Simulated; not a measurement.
# BN: a test of stability by relaxation, part 3 of 3

Aim: for BN, break the symmetry and see whether a relaxation comes back and disturb the structure and relax it again.

DFT PBEsol, scalar-relativistic, plane waves, PAW.

## (11) Relaxing from there

The input, input.yaml:

```yaml
crystal:
  lattice:
    - [-2.5410113138, 0.0, 0.0]
    - [0.0, 0.0, -4.2032955032]
    - [0.0, -4.4011606982, 0.0]
  atoms:
    - { symbol: B, position: [0.9726249461, -0.0003396291, 0.3190642211] }
    - { symbol: B, position: [0.6916253776, 0.0045134341, 0.9332171186] }
    - { symbol: B, position: [0.4726249461, 0.4996603709, 0.1523975545] }
    - { symbol: B, position: [-0.0273750539, 0.4996603709, 0.6523975545] }
    - { symbol: "N", position: [0.9726249461, 0.3741263633, 0.3190642211] }
    - { symbol: "N", position: [0.4726249461, 0.3741263633, 0.8190642211] }
    - { symbol: "N", position: [0.4726249461, 0.8741263633, 0.1523975545] }
    - { symbol: "N", position: [-0.0273750539, 0.8741263633, 0.6523975545] }
basis:
  ecutwfc: 420
kpoints:
  mp_grid: { grid: [8, 6, 6] }
hamiltonian:
  xc: pbesol
scf:
  occupations: { method: gaussian, width: 0.05 }
output:
  forces: true
  stress: true
  eigenvalues: true
relax:
  adjacent_minimum: "off"
  f_tol: 0.01
  max_steps: 80
  cell: { stress_tol: 0.1 }
```

The run is started by

```
$ dft run input.yaml --threads 1 --pin off --max-ram 2560MiB --backend cpu --events-out ev --progress --plain --runs-dir out
```

The program printed:

```text
Warning: RAYON_NUM_THREADS=1 ignored (pool sized by the plan → 1); use --threads N
Engine: dft, x86_64-unknown-linux-gnu
Pseudopotentials: kind: paw
Pseudopotential: B, paw, valence charge 3, recommended cutoff 420 eV (normal), B.paw
Pseudopotential: N, paw, valence charge 5, recommended cutoff 420 eV (normal), N.paw
Functional definition: PBEsol
  exchange = pbesol_x
  correlation = pbesol_c
Crystal: 8 atoms, lattice volume = 47.007 Å³
Basis set: ecut = 420 eV, 925 PW (Γ), exchange–correlation on 36×60×60 points (8 copies of the dense FFT grid, shifted against one another)
Bands: 24, of which v1, the nominal top of the filled ones, is band 16 counted from 1 (15 counted from 0)
Symmetry: 1 space group operations
Space group: P1 (ITA 1), of the structure as read, at distance tolerance 3.6e-5 Å
k-points: 148 of 288 (time reversal used)
Non-local potential: B, projectors of the file, l = 0: 2, l = 1: 2, l = 2: 1
Non-local potential: N, projectors of the file, l = 0: 2, l = 1: 2, l = 2: 1
PAW form: soft (Blöchl's): semilocal exchange-correlation on the pseudo side does not see the compensation charge
PAW frozen core: B, regenerated for the run's functional, and the local potential with it (the file was generated under x = pbe(κ = 0.804, μ = 0.2195149727645171), c = pbe(β = 0.06672455060314922))
PAW frozen core: N, regenerated for the run's functional, and the local potential with it (the file was generated under x = pbe(κ = 0.804, μ = 0.2195149727645171), c = pbe(β = 0.06672455060314922))
PAW one-centre angular grid: B, 110 points (default); XC on 64 Gauss nodes
PAW one-centre angular grid: N, 110 points (default); XC on 64 Gauss nodes
Initial density: superposition of atomic densities (neutral atoms: chi_scale 0, normalization atom), corrected by the library's trained network
Initial wavefunctions: pseudopotential atomic-orbital guess
Functional: x = pbesol(κ = 0.804, μ = 0.12345679012345678), c = pbesol(β = 0.046)
SCF iter   1: F=—  HF=-2130.056667 eV  |F-HF|=—  |Δ(HF+E_count)|=         —  Δρ=2.24e-2  dr2=2.14e-1  ethr=1.77e-3  ⟨swp⟩=6.1  Hψ=17466  notcnv=0  defer=94
preconditioner: auto → none  [insulator: Δε(μ)=1.003 eV  Ē_g=16.881 eV  σ=0.050 eV  W_gap=1.00  n_scr=10 (ndim 8)  ℏωp=30.6 eV  f_vac=0.000  D(μ)=0.00/eV (n_scr^D=0)  ε∞_Penn≈4.3]
SCF iter   2: F=—  HF=-2129.995175 eV  |F-HF|=—  |Δ(HF+E_count)|=   6.15e-2  Δρ=7.57e-3  dr2=1.26e-2  ethr=6.68e-4  ⟨swp⟩=2.5  Hψ=6203  notcnv=0  defer=393
SCF iter   3: F=—  HF=-2129.991280 eV  |F-HF|=—  |Δ(HF+E_count)|=   3.89e-3  Δρ=2.10e-3  dr2=6.58e-4  ethr=3.93e-5  ⟨swp⟩=2.6  Hψ=5357  notcnv=0  defer=393
SCF iter   4: F=—  HF=-2129.991176 eV  |F-HF|=—  |Δ(HF+E_count)|=   1.04e-4  Δρ=2.85e-4  dr2=1.88e-5  ethr=2.06e-6  ⟨swp⟩=2.6  Hψ=5173  notcnv=0  defer=393
SCF iter   5: F=—  HF=-2129.991094 eV  |F-HF|=—  |Δ(HF+E_count)|=   8.21e-5  Δρ=7.50e-5  dr2=1.86e-6  ethr=5.87e-8  ⟨swp⟩=2.0  Hψ=4791  notcnv=0  defer=393
SCF iter   6: F=-2129.991094 eV  HF=-2129.991094 eV  |F-HF|=2.16e-9  |Δ(HF+E_count)|=   2.44e-7  Δρ=1.58e-5  dr2=3.94e-8  ethr=3.13e-10  ⟨swp⟩=8.9  Hψ=19591  notcnv=0
SCF 1 converged in 6 iterations: F = -2129.991094 eV  dr2 = 3.94e-8
relax step   1: F+E_penalty+E_count = -2129.99109390 eV  Δ(F+E_penalty+E_count) = +0.000e0 eV  max|allowed force component| = 1.704e1 eV/Å  Δτ_max = 0.0000 Å  P = +20.233 GPa  Ω = 47.007 Å³  (6 SCF iters, dr2 threshold 1.00e-7 eV, accepted)
Crystal: 8 atoms, lattice volume = 48.355 Å³
Basis set: ecut = 420 eV, 951 PW (Γ), exchange–correlation on 36×60×60 points (8 copies of the dense FFT grid, shifted against one another)
Initial density: handed on by an earlier stage of this run
Initial wavefunctions: those handed on with the density
iter 1 solved again at ethr=1.09e-3 eV; its pass at ethr=3.10e-3 eV (dr2=3.48e-1 eV) is discarded
SCF iter   1: F=—  HF=-2132.677490 eV  |F-HF|=—  |Δ(HF+E_count)|=         —  Δρ=3.37e-2  dr2=3.50e-1  ethr=1.09e-3  ⟨swp⟩=1.5  Hψ=21989  notcnv=0
preconditioner: auto → none  [insulator: Δε(μ)=2.508 eV  Ē_g=16.845 eV  σ=0.050 eV  W_gap=1.00  n_scr=10 (ndim 8)  ℏωp=30.2 eV  f_vac=0.000  D(μ)=0.00/eV (n_scr^D=0)  ε∞_Penn≈4.2]
SCF iter   2: F=—  HF=-2132.576043 eV  |F-HF|=—  |Δ(HF+E_count)|=   1.01e-1  Δρ=1.25e-2  dr2=3.10e-2  ethr=1.09e-3  ⟨swp⟩=2.5  Hψ=6560  notcnv=0
SCF iter   3: F=—  HF=-2132.570656 eV  |F-HF|=—  |Δ(HF+E_count)|=   5.39e-3  Δρ=2.68e-3  dr2=1.27e-3  ethr=9.69e-5  ⟨swp⟩=2.5  Hψ=6954  notcnv=0
SCF iter   4: F=—  HF=-2132.570740 eV  |F-HF|=—  |Δ(HF+E_count)|=   8.47e-5  Δρ=5.48e-4  dr2=9.00e-5  ethr=3.96e-6  ⟨swp⟩=2.2  Hψ=5020  notcnv=0
SCF iter   5: F=—  HF=-2132.570755 eV  |F-HF|=—  |Δ(HF+E_count)|=   1.49e-5  Δρ=1.13e-4  dr2=2.65e-6  ethr=2.81e-7  ⟨swp⟩=2.0  Hψ=5021  notcnv=0
SCF iter   6: F=-2132.570756 eV  HF=-2132.570756 eV  |F-HF|=3.15e-9  |Δ(HF+E_count)|=   5.42e-7  Δρ=2.51e-5  dr2=1.15e-7  ethr=2.50e-9  ⟨swp⟩=6.1  Hψ=17593  notcnv=0
SCF 2 converged in 6 iterations: F = -2132.570756 eV  dr2 = 1.15e-7
relax step   2: F+E_penalty+E_count = -2132.57075578 eV  Δ(F+E_penalty+E_count) = -2.580e0 eV  max|allowed force component| = 8.154e0 eV/Å  Δτ_max = 0.1877 Å  P = +3.690 GPa  Ω = 48.355 Å³  energy of the carried Pulay correction = -9.075e-3 eV  (6 SCF iters, dr2 threshold 8.00e-7 eV, accepted)
Crystal: 8 atoms, lattice volume = 47.980 Å³
Basis set: ecut = 420 eV, 945 PW (Γ), exchange–correlation on 36×60×60 points (8 copies of the dense FFT grid, shifted against one another)
iter 1 solved again at ethr=3.36e-4 eV; its pass at ethr=3.10e-3 eV (dr2=1.07e-1 eV) is discarded
SCF iter   1: F=—  HF=-2133.977553 eV  |F-HF|=—  |Δ(HF+E_count)|=         —  Δρ=1.94e-2  dr2=1.08e-1  ethr=3.36e-4  ⟨swp⟩=1.9  Hψ=21725  notcnv=0
preconditioner: auto → none  [insulator: Δε(μ)=3.322 eV  Ē_g=17.120 eV  σ=0.050 eV  W_gap=1.00  n_scr=10 (ndim 8)  ℏωp=30.3 eV  f_vac=0.000  D(μ)=0.00/eV (n_scr^D=0)  ε∞_Penn≈4.1]
SCF iter   2: F=—  HF=-2133.950959 eV  |F-HF|=—  |Δ(HF+E_count)|=   2.66e-2  Δρ=9.37e-3  dr2=2.03e-2  ethr=3.36e-4  ⟨swp⟩=2.6  Hψ=6460  notcnv=0
SCF iter   3: F=—  HF=-2133.948550 eV  |F-HF|=—  |Δ(HF+E_count)|=   2.41e-3  Δρ=4.16e-3  dr2=5.40e-3  ethr=6.36e-5  ⟨swp⟩=2.3  Hψ=6856  notcnv=0  defer=175
SCF iter   4: F=—  HF=-2133.947650 eV  |F-HF|=—  |Δ(HF+E_count)|=   9.00e-4  Δρ=9.01e-4  dr2=1.85e-4  ethr=1.69e-5  ⟨swp⟩=2.3  Hψ=5291  notcnv=0  defer=175
SCF iter   5: F=—  HF=-2133.947713 eV  |F-HF|=—  |Δ(HF+E_count)|=   6.26e-5  Δρ=3.03e-4  dr2=3.24e-5  ethr=5.78e-7  ⟨swp⟩=2.1  Hψ=4974  notcnv=0  defer=175
SCF iter   6: F=—  HF=-2133.947710 eV  |F-HF|=—  |Δ(HF+E_count)|=   2.51e-6  Δρ=9.36e-5  dr2=2.49e-6  ethr=1.01e-7  ⟨swp⟩=2.0  Hψ=4870  notcnv=0  defer=175
SCF iter   7: F=-2133.947710 eV  HF=-2133.947710 eV  |F-HF|=5.56e-8  |Δ(HF+E_count)|=   1.23e-8  Δρ=2.64e-5  dr2=1.82e-7  ethr=2.50e-9  ⟨swp⟩=7.5  Hψ=17106  notcnv=0
SCF 3 converged in 7 iterations: F = -2133.947710 eV  dr2 = 1.82e-7
relax step   3: F+E_penalty+E_count = -2133.94771000 eV  Δ(F+E_penalty+E_count) = -1.377e0 eV  max|allowed force component| = 5.237e0 eV/Å  Δτ_max = 0.2000 Å  P = +0.428 GPa  Ω = 47.980 Å³  energy of the carried Pulay correction = -6.574e-3 eV  (7 SCF iters, dr2 threshold 8.00e-7 eV, accepted)
[... 12 lines left out ...]
relax step   4: F+E_penalty+E_count = -2135.03815683 eV  Δ(F+E_penalty+E_count) = -1.090e0 eV  max|allowed force component| = 1.849e0 eV/Å  Δτ_max = 0.1949 Å  P = -3.125 GPa  Ω = 47.513 Å³  energy of the carried Pulay correction = -3.434e-3 eV  (7 SCF iters, dr2 threshold 8.00e-7 eV, accepted)
[... 10 lines left out ...]
relax step   5: F+E_penalty+E_count = -2135.21032603 eV  Δ(F+E_penalty+E_count) = -1.722e-1 eV  max|allowed force component| = 3.153e-2 eV/Å  Δτ_max = 0.0883 Å  P = +0.605 GPa  Ω = 46.936 Å³  energy of the carried Pulay correction = +4.841e-4 eV  (6 SCF iters, dr2 threshold 8.00e-7 eV, accepted)
[... 8 lines left out ...]
relax step   6: F+E_penalty+E_count = -2135.21013117 eV  Δ(F+E_penalty+E_count) = +1.949e-4 eV  max|allowed force component| = 4.956e-3 eV/Å  Δτ_max = 0.0015 Å  P = +0.012 GPa  Ω = 47.005 Å³  energy of the carried Pulay correction = +1.531e-5 eV  (4 SCF iters, dr2 threshold 8.00e-7 eV, accepted)
[... 7 lines left out ...]
relax step   7: F+E_penalty+E_count = -2135.21012613 eV  Δ(F+E_penalty+E_count) = +5.033e-6 eV  max|allowed force component| = 2.182e-4 eV/Å  Δτ_max = 0.0002 Å  P = +0.001 GPa  Ω = 47.006 Å³  energy of the carried Pulay correction = +4.847e-6 eV  (3 SCF iters, dr2 threshold 3.03e-8 eV, accepted)
Initial wavefunctions: pseudopotential atomic-orbital guess (no wavefunctions were taken with the density)
iter 1 solved again at ethr=1.69e-8 eV; its pass at ethr=3.10e-3 eV (dr2=5.42e-6 eV) is discarded
SCF iter   1: F=—  HF=-2135.209967 eV  |F-HF|=—  |Δ(HF+E_count)|=         —  Δρ=9.69e-6  dr2=2.04e-8  ethr=1.69e-8  ⟨swp⟩=3.4  Hψ=27199  notcnv=0
SCF iter   2: F=—  HF=-2135.210097 eV  |F-HF|=—  |Δ(HF+E_count)|=   1.31e-4  Δρ=4.34e-6  dr2=4.51e-9  ethr=6.38e-11  ⟨swp⟩=2.0  Hψ=5920  notcnv=0
SCF iter   3: F=—  HF=-2135.210097 eV  |F-HF|=—  |Δ(HF+E_count)|=  3.07e-10  Δρ=2.15e-6  dr2=1.03e-9  ethr=1.41e-11  ⟨swp⟩=2.2  Hψ=5216  notcnv=0
SCF iter   4: F=-2135.210097 eV  HF=-2135.210097 eV  |F-HF|=6.82e-12  |Δ(HF+E_count)|=  6.82e-12  Δρ=3.33e-7  dr2=1.61e-11  ethr=1.00e-12  ⟨swp⟩=4.8  Hψ=12048  notcnv=0
SCF 8 converged in 4 iterations: F = -2135.210097 eV  dr2 = 1.61e-11
relax step   8: F+E_penalty+E_count = -2135.21009748 eV  Δ(F+E_penalty+E_count) = +2.865e-5 eV  max|allowed force component| = 2.509e-4 eV/Å  Δτ_max = 0.0000 Å  P = +0.000 GPa  Ω = 47.006 Å³  stress off target by 1.34e-2 GPa  SCF on the basis re-selected at this cell (its energy is not comparable with the rows above)  (4 SCF iters)
basis re-selected at this cell: Δ(F+E_penalty+E_count) = +2.865e-5 eV, ΔP = -0.001 GPa vs the last step (what re-selecting the basis moved, of the pressure what is left beyond the Pulay correction that the steps carried, after the strain that the cell walked since its last selection, with what the two solves' SCF thresholds leave and, on support functions, any second-order correction that the steps lacked; it is no measure of the basis error at this ecutwfc). This SCF's stress stands 1.34e-2 GPa from its target on what of the cell is left free (relax.cell.stress_tol is 1.00e-1 GPa) and its largest allowed force component is 2.51e-4 eV/Å (relax.f_tol is 1.00e-2 eV/Å): within both
SCF converged after 4 iterations
Free energy (F): -2135.210097 eV
Harris-Foulkes:  -2135.210097 eV  (|F-HF|=6.82e-12)
Internal energy: -2135.210097 eV  (E = F + TS)
E sigma→0 (E₀):  -2135.210097 eV
Fermi energy:    13.900939 eV
--- Per-component energies (eV) ---
  E_band       = 105.486452
  E_kinetic    = 741.404413
  E_local      = -699.267064  (includes V_loc(G=0)·N_el)
  E_nonlocal   = 227.093228
  E_hartree    = 194.967446
  E_xc         = -371.111837
  E_vxc        = -463.315696  (∫ρ·V_xc dr)
  E_paw        = -794.297211  (= ΣΔE_a)
  E_vpaw       = -90.363755  (= ΣTr[D̂ρ^β])
  E_aug_tail   = 0.000397  (compensation charges beyond the density's cutoff)
  E_ewald      = -1434.170709
  E_core_change = 0.171239  (= ΣΔE_core)
  E_smearing   = -0.000000  (= −TS)
  E_closure    = -0.000000  (closes the sum)
  Σ components = -2135.210097   (vs F -2135.210097, Δ=0.00e0)
--- Forces (eV/Å), atoms counted from 1 ---
  atom   1  B     -0.00008186    -0.00007425    -0.00000733
  atom   2  B      0.00000203     0.00013125    -0.00007961
  atom   3  B      0.00002551    -0.00020196    -0.00004090
  atom   4  B      0.00002684     0.00019172    -0.00025086
  atom   5  N     -0.00003780    -0.00009483     0.00012664
  atom   6  N     -0.00002209     0.00013767    -0.00009875
  atom   7  N      0.00005765    -0.00013539     0.00017745
  atom   8  N      0.00002948     0.00004575     0.00017397
  max |Σ_I F_I| component: 6.08e-7 eV/Å
--- Stress (GPa, compression-positive) ---
       -0.003203       0.000129      -0.000290
        0.000129      -0.009195      -0.000084
       -0.000290      -0.000084       0.013425
  P = ⅓ Tr σ = 0.0003 GPa (0.003 kbar)
--- Band table (eV; the first three rows and the last of 148) ---
  k-point 0: bands = ["-9.1135", "-4.9441", "-4.8835", "-3.6657", "0.3160", "1.7933", "3.5054", "4.3927", "6.3310", "6.8737", "9.2321", "9.2323", "9.2443", "11.0985", "11.3788", "11.3790", "17.9668", "19.2124", "19.7183", "19.7184", "19.9538", "20.9127", "21.9389", "22.1331"]
  k-point 1: bands = ["-8.9608", "-5.6741", "-4.7660", "-3.3630", "0.4673", "1.9875", "3.6023", "4.3722", "6.4729", "7.5422", "8.5331", "8.9443", "9.3652", "10.8010", "10.9508", "11.2207", "18.0333", "19.4507", "19.4665", "20.0250", "20.2200", "21.3994", "21.9276", "22.6378"]
  k-point 2: bands = ["-8.5074", "-6.7883", "-4.4293", "-3.4555", "0.9154", "2.5654", "3.0957", "5.8134", "6.8503", "6.8840", "8.2700", "8.6948", "9.3775", "9.7112", "10.4940", "10.7843", "18.2421", "19.0195", "20.1235", "20.5996", "20.7498", "21.8217", "22.2515", "22.8839"]
  k-point 147: bands = ["-4.1879", "-4.1879", "-4.1879", "-4.1878", "1.2407", "1.2407", "1.2407", "1.2407", "7.5634", "7.5635", "7.5635", "7.5635", "7.7649", "7.7649", "7.7649", "7.7650", "17.8460", "17.8461", "17.8461", "17.8462", "21.3558", "21.3558", "21.3558", "21.3559"]
--- Relaxed structure (7 steps of the walk, 7 accepted, 1 SCFs on fresh bases) ---
  F+E_penalty+E_count = -2135.21009748 eV   max|allowed force component| = 2.509e-4 eV/Å   (the final SCF, on the basis selected at the relaxed cell)
  cell:  # Å, volume = 47.0064 Å³
    - [-2.5410283638649953, 1.1733113788401998e-7, -9.343362221484149e-7]
    - [-1.5455622805394643e-6, -4.249878661829204e-7, -4.203210579602079]
    - [2.0322349212919662e-7, -4.401153617955032, -4.449936704264952e-7]
  atoms:
    - { symbol: B, position: [0.9999989303763899, 0.00026758689798513856, 0.33333166278968857] }
    - { symbol: B, position: [0.5000004516508963, 0.0002659030757878677, 0.8333331033658214] }
    - { symbol: B, position: [0.5000000361494121, 0.5002673706410042, 0.16666651157437468] }
    - { symbol: B, position: [3.8976763575464264e-7, 0.5002648669501756, 0.6666689259835155] }
    - { symbol: N, position: [0.9999993525239488, 0.3747344472462088, 0.3333316193779812] }
    - { symbol: N, position: [0.4999999614045467, 0.37473186924763113, 0.8333331143847379] }
    - { symbol: N, position: [0.5000002649023261, 0.8747344191226408, 0.16666694821909794] }
    - { symbol: N, position: [6.135248444291165e-7, 0.8747335368185662, 0.6666681142047819] }
```

Run time: 1.7 min. Hardware: 1 thread of Intel Xeon Platinum 8375C at 2.90GHz (Ice Lake), shared host; peak memory 0.51 GiB.

Relaxation path:

```csv
step,E - E(step 1) (eV/cell),largest force component (eV/Å),pressure (GPa),volume (Å³)
1,0.0000,17.0415,20.23,47.01
2,-2.5797,8.1544,3.69,48.36
3,-3.9566,5.2372,0.43,47.98
4,-5.0471,1.8491,-3.13,47.51
5,-5.2192,0.0315,0.60,46.94
6,-5.2190,0.0050,0.01,47.00
7,-5.2190,0.0002,0.00,47.01
8,-5.2190,0.0003,0.00,47.01
```

Step 1 is the start. Step 8 repeats the geometry before it on a plane-wave basis chosen anew for that cell, so its energy need not be comparable with the rows above.

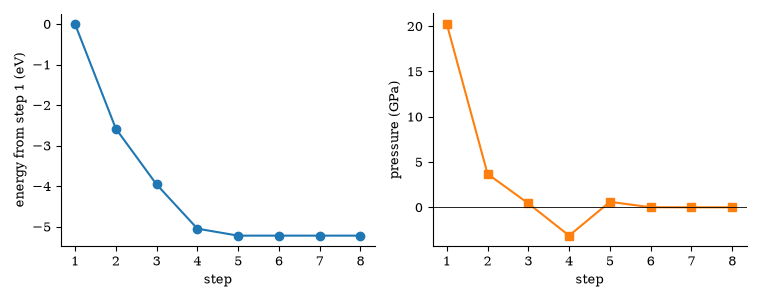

Energy and pressure along the relaxation.

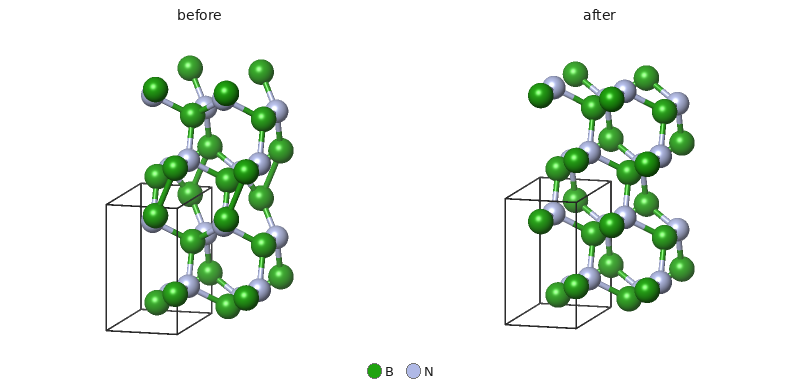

Before and after, at one scale.

|  | before | after | change |
| --- | --- | --- | --- |
| a (Å) | 2.541 | 2.541 | 0.0 % |
| b (Å) | 4.203 | 4.203 | 0.0 % |
| c (Å) | 4.401 | 4.401 | 0.0 % |
| volume (Å³/atom) | 5.88 | 5.88 | 0.0 % |
| shortest distance (Å) | 1.241 | 1.559 | +25.6 % |
| space group (0.01 Å) | P1 | P6_3mc | changed |

## (12) Outcome

The summary covers parts 1 to 3. Changes of volume or cell count from the first structure of part 1.

```
                                                                                                     quantity                                                                                                      value
                                            cost of the disturbance (test of stability by relaxation, step 3)                                                                                              64.4 meV/atom
                          end of the relaxation, from the reference (test of stability by relaxation, step 3)                                                                                              -0.0 meV/atom
                                                  final space group (test of stability by relaxation, step 3)                                                                P6_3mc (tolerance 0.05 Å; reference P6_3mc)
                                                      volume change (test of stability by relaxation, step 3)                                                                                                    +0.01 %
                                            cost of the disturbance (test of stability by relaxation, step 8)                                                                                             652.4 meV/atom
                          end of the relaxation, from the reference (test of stability by relaxation, step 8)                                                                                              +0.0 meV/atom
                                                  final space group (test of stability by relaxation, step 8)                                                                P6_3mc (tolerance 0.05 Å; reference P6_3mc)
                                                      volume change (test of stability by relaxation, step 8)                                                                                                    -0.00 %
step 7, run with dispersion d3bjatm, lower_state_search off, accuracy high, ecutwfc left out (against step 6)                                                    -126.3 meV/atom; the pressure goes from 0.0 to -3.0 GPa
                             step 10, run with dispersion d4, accuracy low, ecutwfc left out (against step 9)  -132.2 meV/atom; the pressure goes from 20.2 to 17.4 GPa; the largest force goes from 18.00 to 18.02 eV/Å
```

What this shows: Test of stability by relaxation, step 3: it comes back to the reference (within 1.5 meV/atom), so the structure resists this disturbance. Test of stability by relaxation, step 8: the relaxation returns to the undisturbed structure, within 1.5 meV/atom: a sign of a true local minimum against this disturbance. Where forces pass 15 eV/Å atoms stand far too close, the PAW spheres overlap strongly and those numbers are rough.
